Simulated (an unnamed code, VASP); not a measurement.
## Cross-check of HfO2 between VASP and the unnamed code

Aim: how closely do two programs agree when they are given the same cell, functional and k mesh? The cell comes out of the VASP series on this material, whose earlier steps may have relaxed, scaled or displaced it; both programs get it as it stands.

Main program and level: unnamed code; plane waves, with VASP 6.6.1 beside it; relaxation of cell and atoms at PBEsol and relaxation of cell and atoms at r2SCAN.

### 1. Starting point

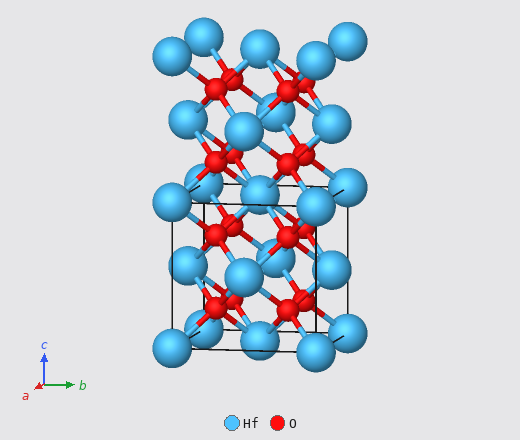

The starting structure, seen slightly off an axis (hafnium blue, oxygen red). 1×1×2 cells are drawn. This picture shows the conventional cell, with its axes. Some periodic images of atoms are drawn too.

As a file:

```cif
data_structure
_symmetry_space_group_name_H-M 'P 1'
_symmetry_Int_Tables_number 1
_cell_length_a 3.5499
_cell_length_b 3.5499
_cell_length_c 3.5499
_cell_angle_alpha 60.000
_cell_angle_beta 60.000
_cell_angle_gamma 60.000
_cell_volume 31.63
loop_
_atom_site_label
_atom_site_type_symbol
_atom_site_fract_x
_atom_site_fract_y
_atom_site_fract_z
_atom_site_occupancy
Hf1 Hf 0.00000 0.00000 0.00000 1
O2 O 0.75000 0.75000 0.75000 1
O3 O 0.25000 0.25000 0.25000 1
```

### 2. VASP: relaxation of cell and atoms, PBEsol

The relaxed volume is the usual yardstick between codes: its relative difference is about their pressure difference at one cell divided by the bulk modulus.

Lines of VASP's logs that name or quote its potential files are left out.

Input file INCAR:

```
SYSTEM = HfO2
PREC = Accurate
ENCUT = 520
EDIFF = 1E-07
NELM = 100
ISMEAR = 0
SIGMA = 0.03
LREAL = .FALSE.
ALGO = Normal
GGA = PS
NBANDS = 17
LASPH = .TRUE.
LORBIT = 11
LWAVE = .FALSE.
LCHARG = .FALSE.
KPAR = 4
IBRION = 2
NSW = 50
ISIF = 3
EDIFFG = -0.005
```

Input file POSCAR:

```
HfO2
1.0
    0.0000000000      2.5101614389      2.5101614389
    2.5101614389      0.0000000000      2.5101614389
    2.5101614389      2.5101614389      0.0000000000
Hf O
1 2
Direct
    0.0000000000      0.0000000000      0.0000000000
    0.7500000000      0.7500000000      0.7500000000
    0.2500000000      0.2500000000      0.2500000000
```

Input file KPOINTS:

```
Automatic mesh
0
Gamma
10 10 10
0 0 0
```

PAW data sets: Hf_pv and O (PBE family, release 64).

The run is started by

```bash
$ mpirun -np 4 vasp_std
```

Numbers of over 12 decimals in the logs are rounded to 6 here.

Output:

```text
[banner, memory and clock lines left out]
running    4 mpi-ranks, on    1 nodes
 distrk:  each k-point on    1 cores,    4 groups
 distr:  one band on    1 cores,    1 groups

 POSCAR found type information on POSCAR HfO
 POSCAR found :  2 types and       3 ions
|                                                                             |
|               ----> ADVICE to this user running VASP <----                  |
|                                                                             |
|     You enforced a specific xc type in the INCAR file but a different       |
|     [... a line on the potential file left out ...]
|     I HOPE YOU KNOW WHAT YOU ARE DOING!                                     |
|                                                                             |

 LDA part: xc-table for (Slater+PW92), standard interpolation
 POSCAR, INCAR and KPOINTS ok, starting setup
 FFT: planning ... GRIDC
 FFT: planning ... GRID_SOFT
 FFT: planning ... GRID
 WAVECAR not read
 entering main loop
       N       E                     dE             d eps       ncg     rms          rms(c)
DAV:   1     0.916642283301E+02    0.91664E+02   -0.12725E+04  1598   0.128E+03
DAV:   2    -0.331781364092E+02   -0.12484E+03   -0.12154E+03  2081   0.300E+02
DAV:   3    -0.368276468975E+02   -0.36495E+01   -0.36390E+01  1849   0.466E+01
DAV:   4    -0.368486026401E+02   -0.20956E-01   -0.20952E-01  2118   0.389E+00
DAV:   5    -0.368487449837E+02   -0.14234E-03   -0.14234E-03  1955   0.286E-01    0.523E+01
DAV:   6    -0.318004586418E+02    0.50483E+01   -0.20386E+01  1646   0.324E+01    0.442E+01
DAV:   7    -0.316819031583E+02    0.11856E+00   -0.65378E-01  1827   0.698E+00    0.292E+01
DAV:   8    -0.316513960913E+02    0.30507E-01   -0.20257E-01  1673   0.434E+00    0.746E+00
DAV:   9    -0.316370710193E+02    0.14325E-01   -0.42922E-02  1707   0.182E+00    0.242E+00
DAV:  10    -0.316369593073E+02    0.11171E-03   -0.28421E-03  1868   0.419E-01    0.122E-01
DAV:  11    -0.316369525089E+02    0.67985E-05   -0.14700E-04  1861   0.102E-01    0.150E-01
DAV:  12    -0.316369560595E+02   -0.35507E-05   -0.22286E-05  1781   0.347E-02    0.284E-02
DAV:  13    -0.316369564959E+02   -0.43639E-06   -0.72109E-07  2054   0.721E-03    0.758E-03
DAV:  14    -0.316369565623E+02   -0.66407E-07   -0.36966E-08  1196   0.157E-03
   1 F= -.31636957E+02 E0= -.31636957E+02  d E =-.316370E+02
 curvature:   0.00 expect dE= 0.000E+00 dE for cont linesearch  0.000E+00
 trial: gam= 0.00000 g(F)=  0.307E-47 g(S)=  0.130E-05 ort = 0.000E+00 (trialstep = 0.100E+01)
 search vector abs. value=  0.130E-05
 reached required accuracy - stopping structural energy minimisation
```

OUTCAR, selected parts (step 2):

```text
ion  position               nearest neighbor table
   1  0.000  0.000  0.000-   2 2.17   2 2.17   2 2.17   2 2.17   3 2.17   3 2.17   3 2.17   3 2.17

  LATTYP: Found a face centered cubic cell.
 ALAT       =     5.0203228778

 Subroutine GETGRP returns: Found 48 space group operations
 (whereof 48 operations were pure point group operations)

The static configuration has the point symmetry O_h .

 Found     47 irreducible k-points:

   k-points           NKPTS =     47   k-points in BZ     NKDIM =     47   number of bands    NBANDS=     17

   dimension x,y,z NGX =    28 NGY =   28 NGZ =   28
   dimension x,y,z NGXF=    56 NGYF=   56 NGZF=   56

   ENCUT  =  520.0 eV  38.22 Ry    6.18 a.u.   6.60  6.60  6.60*2*pi/ulx,y,z

   NELECT =      22.0000    total number of electrons

 k-points in reciprocal lattice and weights: Automatic mesh
   0.00000000  0.00000000  0.00000000       0.001
   0.10000000  0.00000000  0.00000000       0.008
   0.20000000  0.00000000  0.00000000       0.008
   0.30000000  0.00000000  0.00000000       0.008
   0.40000000  0.00000000  0.00000000       0.008
   0.50000000  0.00000000  0.00000000       0.004
   0.10000000  0.10000000  0.00000000       0.006
   0.20000000  0.10000000  0.00000000       0.024
   0.30000000  0.10000000  0.00000000       0.024
[...]
-0.30000000  0.40000000  0.20000000       0.024
  -0.30000000  0.50000000  0.20000000       0.012

 average (electrostatic) potential at core
       1 -36.6988       2 -69.3555       3 -69.3555

 E-fermi :   4.6034

 k-point     1 :       0.0000    0.0000    0.0000
  band No.  band energies     occupation
    ...
      7      -1.1991      2.00000
      8      -1.1991      2.00000
      9       3.7566      2.00000
     10       3.7566      2.00000
     11       3.7566      2.00000
     12       8.2336      0.00000
     13       8.2336      0.00000
     14      10.2692      0.00000
     15      15.1829      0.00000
     16      15.1829      0.00000
    ...

 k-point     2 :       0.1000    0.0000    0.0000
  band No.  band energies     occupation
    ...
      7      -1.0967      2.00000
      8      -0.9071      2.00000
      9       3.4427      2.00000
     10       3.5514      2.00000
     11       3.5514      2.00000
     12       8.4499      0.00000
     13       8.4499      0.00000
     14      10.6879      0.00000
     15      14.6500      0.00000
     16      14.9862      0.00000
    ...

 k-point     3 :       0.2000    0.0000    0.0000
  band No.  band energies     occupation
    ...
      7      -0.8246      2.00000
      8      -0.1666      2.00000
      9       2.7413      2.00000
     10       3.1186      2.00000
     11       3.1186      2.00000
     12       8.8634      0.00000
     13       8.8634      0.00000
     14      11.4097      0.00000
     15      13.8598      0.00000
     16      14.5735      0.00000
    ...

  Total       -0.0051920     -0.0051920     -0.0051920      0.0000000      0.0000000      0.0000000
  in kB       -0.2629716     -0.2629716     -0.2629716      0.0000000      0.0000000      0.0000000
  external PRESSURE =      -0.2629716 kB  Pullay stress =       0.0000000 kB

  energy-cutoff  :      520.00
  volume of cell :       31.63
      direct lattice vectors                 reciprocal lattice vectors
     0.000000000  2.510161439  2.510161439    -0.199190376  0.199190376  0.199190376
     2.510161439  0.000000000  2.510161439     0.199190376 -0.199190376  0.199190376
     2.510161439  2.510161439  0.000000000     0.199190376  0.199190376 -0.199190376

 POSITION                                       TOTAL-FORCE (eV/Angst)
 -----------------------------------------------------------------------------------
      0.00000      0.00000      0.00000         0.000000      0.000000      0.000000
      3.76524      3.76524      3.76524        -0.000000     -0.000000     -0.000000
      1.25508      1.25508      1.25508         0.000000      0.000000      0.000000
 -----------------------------------------------------------------------------------
    total drift:                                0.000000      0.000000      0.000000

  FREE ENERGIE OF THE ION-ELECTRON SYSTEM (eV)
  ---------------------------------------------------
  free  energy   TOTEN  =       -31.6369565623 eV

  energy  without entropy=      -31.6369565623  energy(sigma->0) =      -31.63695656

 reached required accuracy - stopping structural energy minimisation

 total charge
# of ion       s       p       d       tot
------------------------------------------
    1        0.303   6.620   1.429   8.352
    2        1.557   3.550   0.000   5.107
    3        1.557   3.550   0.000   5.107
--------------------------------------------------
tot          3.418  13.719   1.429  18.566

[... 3 further parts left out ...]
```

CONTCAR:

```
HfO2
   1.00000000000000
     0.0000000000000000    2.5101614389000000    2.5101614389000000
     2.5101614389000000    0.0000000000000000    2.5101614389000000
     2.5101614389000000    2.5101614389000000    0.0000000000000000
  Hf              O
     1     2
Direct
     0.0000000000000000    0.0000000000000000    0.0000000000000000
     0.7500000000000000    0.7500000000000000    0.7500000000000000
     0.2500000000000000    0.2500000000000000    0.2500000000000000
```

Harder data sets than Hf_pv exist (the GW ones), and pressures, volumes and forces can shift noticeably with them. The run keeps the 48 symmetry operations of its start, so it cannot find a distortion of lower symmetry.

### 3. The unnamed code: relaxation of cell and atoms, PBEsol

The unnamed code runs on its default PAW (the set named soft_2) files.

The same cell, functional, mesh and smearing now go to the unnamed code, which takes its cutoff from its data sets.

Input file input.yaml:

```yaml
crystal:
  lattice:
    - [0.0, 2.5101614389, 2.5101614389]
    - [2.5101614389, 0.0, 2.5101614389]
    - [2.5101614389, 2.5101614389, 0.0]
  atoms:
    - { symbol: Hf, position: [0.0, 0.0, 0.0] }
    - { symbol: O, position: [0.75, 0.75, 0.75] }
    - { symbol: O, position: [0.25, 0.25, 0.25] }
hamiltonian:
  xc: pbesol
  pseudopotentials: { kind: paw }
kpoints:
  mp_grid: { grid: [10, 10, 10] }
scf:
  occupations: { method: gaussian, width: 0.03 }
relax:
  f_tol: 0.01
  max_steps: 60
  cell: { stress_tol: 0.05 }
output:
  forces: true
  stress: true
  write_density: true
  write_potential: true
  elf: true
  volumetric_format: npy
```

The run is started by

```bash
$ dft run input.yaml --threads 4 --pin off --max-ram 9216MiB --backend cpu --events-out ev --progress --plain --runs-dir out
```

Output:

```text
Engine: dft, x86_64-unknown-linux-gnu
Pseudopotentials: kind: paw
Pseudopotential: Hf, paw, valence charge 26, recommended cutoff 420 eV (normal), Hf.paw
Pseudopotential: O, paw, valence charge 6, recommended cutoff 420 eV (normal), O.paw
Functional definition: PBEsol
  exchange = pbesol_x
  correlation = pbesol_c
Crystal: 3 atoms, lattice volume = 31.633 Å³
Basis set: ecut = 420 eV, 609 PW (Γ), exchange–correlation on 48×48×48 points (8 copies of the dense FFT grid, shifted against one another)
Bands: 23, of which v1, the nominal top of the filled ones, is band 19 counted from 1 (18 counted from 0)
Symmetry: 48 space group operations
Space group: Fm-3m (ITA 225), of the structure as read, at distance tolerance 3.2e-5 Å
k-points: 47 of 1000
Non-local potential: Hf, projectors of the file, l = 0: 3, l = 1: 2, l = 2: 2, l = 3: 3
Non-local potential: O, projectors of the file, l = 0: 2, l = 1: 2, l = 2: 1
PAW form: soft (Blöchl's): semilocal exchange-correlation on the pseudo side does not see the compensation charge
PAW frozen core: Hf, regenerated for the run's functional, and the local potential with it (the file was generated under x = pbe(κ = 0.804, μ = 0.219515), c = pbe(β = 0.066725))
PAW frozen core: O, regenerated for the run's functional, and the local potential with it (the file was generated under x = pbe(κ = 0.804, μ = 0.219515), c = pbe(β = 0.066725))
PAW one-centre angular grid: Hf, 590 points (default); XC on 64 Gauss nodes
PAW one-centre angular grid: O, 110 points (default); XC on 64 Gauss nodes
Initial density: superposition of atomic densities (neutral atoms: chi_scale 0, normalization atom), corrected by the library's trained network
Initial wavefunctions: pseudopotential atomic-orbital guess
Functional: x = pbesol(κ = 0.804, μ = 0.123457), c = pbesol(β = 0.046)
SCF iter   1: F=—  HF=-16725.086689 eV  |F-HF|=—  |Δ(HF+E_count)|=         —  Δρ=1.71e-2  dr2=7.17e-2  ethr=1.77e-3  ⟨swp⟩=5.0  Hψ=4028  notcnv=0
preconditioner: auto → none  [insulator: Δε(μ)=3.525 eV  Ē_g=18.268 eV  σ=0.030 eV  W_gap=1.00  n_scr=14 (ndim 8)  ℏωp=39.6 eV  f_vac=0.061  D(μ)=0.00/eV (n_scr^D=0)  ε∞_Penn≈5.7]
SCF iter   2: F=—  HF=-16725.075154 eV  |F-HF|=—  |Δ(HF+E_count)|=   1.15e-2  Δρ=1.00e-2  dr2=2.57e-2  ethr=1.89e-4  ⟨swp⟩=2.0  Hψ=2344  notcnv=0
SCF iter   3: F=—  HF=-16725.068078 eV  |F-HF|=—  |Δ(HF+E_count)|=   7.08e-3  Δρ=1.36e-3  dr2=2.35e-4  ethr=6.77e-5  ⟨swp⟩=2.0  Hψ=1934  notcnv=0
SCF iter   4: F=—  HF=-16725.068166 eV  |F-HF|=—  |Δ(HF+E_count)|=   8.81e-5  Δρ=5.44e-4  dr2=2.84e-5  ethr=6.18e-7  ⟨swp⟩=2.7  Hψ=1971  notcnv=0
SCF iter   5: F=—  HF=-16725.068158 eV  |F-HF|=—  |Δ(HF+E_count)|=   7.96e-6  Δρ=1.20e-4  dr2=1.39e-6  ethr=7.46e-8  ⟨swp⟩=2.7  Hψ=2043  notcnv=0
SCF iter   6: F=-16725.068160 eV  HF=-16725.068160 eV  |F-HF|=3.03e-9  |Δ(HF+E_count)|=   1.83e-6  Δρ=7.87e-6  dr2=8.91e-9  ethr=2.63e-10  ⟨swp⟩=8.6  Hψ=7521  notcnv=0
SCF 1 converged in 6 iterations: F = -16725.068160 eV  dr2 = 8.91e-9
  Residual-converged pass: ⟨swp⟩=1.0  Hψ=1269  notcnv=0  max |occ|·‖R‖ = 7.1e-9 eV (tolerance 1.0e-8 eV)  dr2=8.91e-9  dr2_onsite=9.39e-10  max |Δocc| = 0.0e0
  greatest PAW one-centre occupation: 0.999 electrons in one spin orbital (limit 2), on the Hf atom at site 0 (counted from 0), in its partial waves of l = 3
relax step   1: F+E_penalty+E_count = -16725.06816022 eV  Δ(F+E_penalty+E_count) = +0.000e0 eV  max|allowed force component| = 2.120e-18 eV/Å  Δτ_max = 0.0000 Å  P = +3.808 GPa  Ω = 31.633 Å³  (6 SCF iters, dr2 threshold 1.00e-7 eV, accepted)
[...]
relax step   2: F+E_penalty+E_count = -16725.07005045 eV  Δ(F+E_penalty+E_count) = -1.890e-3 eV  max|allowed force component| = 3.855e-18 eV/Å  Δτ_max = 0.0000 Å  P = -0.595 GPa  Ω = 32.130 Å³  energy of the carried Pulay correction = -3.007e-3 eV  (6 SCF iters, dr2 threshold 3.00e-7 eV, accepted)
[...]
relax step   3: F+E_penalty+E_count = -16725.07058814 eV  Δ(F+E_penalty+E_count) = -5.377e-4 eV  max|allowed force component| = 8.288e-18 eV/Å  Δτ_max = 0.0000 Å  P = -0.010 GPa  Ω = 32.061 Å³  energy of the carried Pulay correction = -2.598e-3 eV  (4 SCF iters, dr2 threshold 3.00e-7 eV, accepted)
[...]
relax step   4: F+E_penalty+E_count = -16725.07350097 eV  Δ(F+E_penalty+E_count) = -2.913e-3 eV  max|allowed force component| = 9.830e-18 eV/Å  Δτ_max = 0.0000 Å  P = +0.137 GPa  Ω = 32.061 Å³  stress off target by 1.37e-1 GPa  SCF on the basis re-selected at this cell (its energy is not comparable with the rows above)  (6 SCF iters)
[...]
relax step   5: F+E_penalty+E_count = -16725.07341271 eV  Δ(F+E_penalty+E_count) = +8.826e-5 eV  max|allowed force component| = 9.637e-18 eV/Å  Δτ_max = 0.0000 Å  P = +0.003 GPa  Ω = 32.077 Å³  energy of the carried Pulay correction = -9.520e-5 eV  (4 SCF iters, dr2 threshold 4.68e-8 eV, accepted)
[...]
relax step   6: F+E_penalty+E_count = -16725.07341272 eV  Δ(F+E_penalty+E_count) = -1.735e-9 eV  max|allowed force component| = 7.903e-18 eV/Å  Δτ_max = 0.0000 Å  P = +0.006 GPa  Ω = 32.077 Å³  stress off target by 5.51e-3 GPa  SCF on the basis re-selected at this cell (its energy is not comparable with the rows above)  (4 SCF iters)
basis re-selected at this cell: Δ(F+E_penalty+E_count) = -1.735e-9 eV, ΔP = +0.003 GPa vs the last step (what re-selecting the basis moved, of the pressure what is left beyond the Pulay correction that the steps carried, after the strain that the cell walked since its last selection, with what the two solves' SCF thresholds leave and, on support functions, any second-order correction that the steps lacked; it is no m [...]
SCF converged after 4 iterations
Free energy (F): -16725.073413 eV
Harris-Foulkes:  -16725.073413 eV  (|F-HF|=1.82e-11)
Internal energy: -16725.073413 eV  (E = F + TS)
E sigma→0 (E₀):  -16725.073413 eV
Fermi energy:    18.071633 eV
--- Per-component energies (eV) ---
  E_band       = 61.709781
  E_kinetic    = 771.865941
  E_local      = -5694.229238  (includes V_loc(G=0)·N_el)
  E_nonlocal   = -1140.840459
  E_hartree    = 2613.388545
  E_xc         = -443.743556
  E_vxc        = -453.549362  (∫ρ·V_xc dr)
  E_paw        = -7111.022009  (= ΣΔE_a)
  E_vpaw       = 1351.680659  (= ΣTr[D̂ρ^β])
  E_aug_tail   = 0.004965  (compensation charges beyond the density's cutoff)
  E_ewald      = -5721.819269
  E_core_change = 1.321667  (= ΣΔE_core)
  E_smearing   = -0.000000  (= −TS)
  E_closure    = 0.000000  (closes the sum)
  Σ components = -16725.073413   (vs F -16725.073413, Δ=0.00e0)
--- Forces (eV/Å), atoms counted from 1 ---
  atom   1  Hf    -0.00000000     0.00000000    -0.00000000
  atom   2  O      0.00000000     0.00000000     0.00000000
  atom   3  O     -0.00000000    -0.00000000    -0.00000000
  max |Σ_I F_I| component: 5.78e-18 eV/Å
--- Stress (GPa, compression-positive) ---
        0.005510      -0.000000      -0.000000
       -0.000000       0.005510      -0.000000
       -0.000000      -0.000000       0.005510
  P = ⅓ Tr σ = 0.0055 GPa (0.055 kbar)
--- Band table (eV; the first three rows and the last of 47) ---
  k-point 0: bands = [... 15 lower, 10.6741, 15.5940, 15.5940, 15.5940, 20.0341, 20.0341, 21.9395, 26.8382]
  k-point 1: bands = [... 15 lower, 10.9715, 15.2773, 15.3901, 15.3901, 20.2433, 20.2433, 22.3576, 26.3209]
  k-point 2: bands = [... 15 lower, 11.7170, 14.5711, 14.9603, 14.9603, 20.6434, 20.6434, 23.0925, 25.5405]
  k-point 46: bands = [... 15 lower, 13.2813, 13.8698, 14.7223, 16.0344, 20.8241, 21.4752, 23.2160, 23.6205]
--- Relaxed structure (4 steps of the walk, 4 accepted, 2 SCFs on fresh bases) ---
  F+E_penalty+E_count = -16725.07341272 eV   max|allowed force component| = 7.903e-18 eV/Å   (the final SCF, on the basis selected at the relaxed cell)
  cell:  # Å, volume = 32.0774 Å³
    - [0, 2.521871, 2.521871]
    - [2.521871, 0, 2.521871]
    - [2.521871, 2.521871, 0]
  atoms:
    - { symbol: Hf, position: [0, 0, 0] }
    - { symbol: O, position: [0.750000, 0.750000, 0.750000] }
    - { symbol: O, position: [0.25, 0.25, 0.25] }
```

It took 2.4 s on 4 threads of Intel Xeon 6975P-C (Granite Rapids), shared host; peak memory 0.41 GiB.

### 4. Side by side

Known differences besides the PAW data sets themselves: both relaxations stop at a tolerance, which leaves soft axes loose, and VASP keeps its plane-wave basis; the data sets hold 38 valence electrons in the unnamed code (default PAW (the set named soft_2) files) and 22 in VASP; the cutoff is 420 eV in the unnamed code and 520 eV in VASP; the unnamed code makes its cores anew for this functional, VASP keeps those of its PBE data sets; the unnamed code adds a Pulay correction to the stress that steers its cell, VASP none. Total energies have different zeros and are not compared.

Compared:

```
                                         quantity  unnamed  VASP  difference
                                      volume (Å³)   32.08  31.63     +1.41 %
edge a after relaxation, in the typed setting (Å)   3.567  3.550     +0.47 %
```

The walks stopped with 0.01 GPa left in the unnamed code and -0.03 GPa in VASP; each walk ends within a tolerance, so the volume difference is uncertain by about these residues over the bulk modulus, most in soft cells.

A further unnamed-code single point at VASP's end cell gives 3.81 GPa where VASP has -0.03 GPa.

[end of part 1 of 2]

[Lines on the potential files, build, host, timing and source positions are cut from VASP's logs without a mark.]

[Logs are printed without paths, hosts, clocks, repeated set-up lines and the standing remarks that a program may print on its own settings, such as how far it seeks lower states.]

[Hosts, paths, dates, database ids (printed as entryN), source tags and the programs' standing remarks are cut or masked in the printed files.]
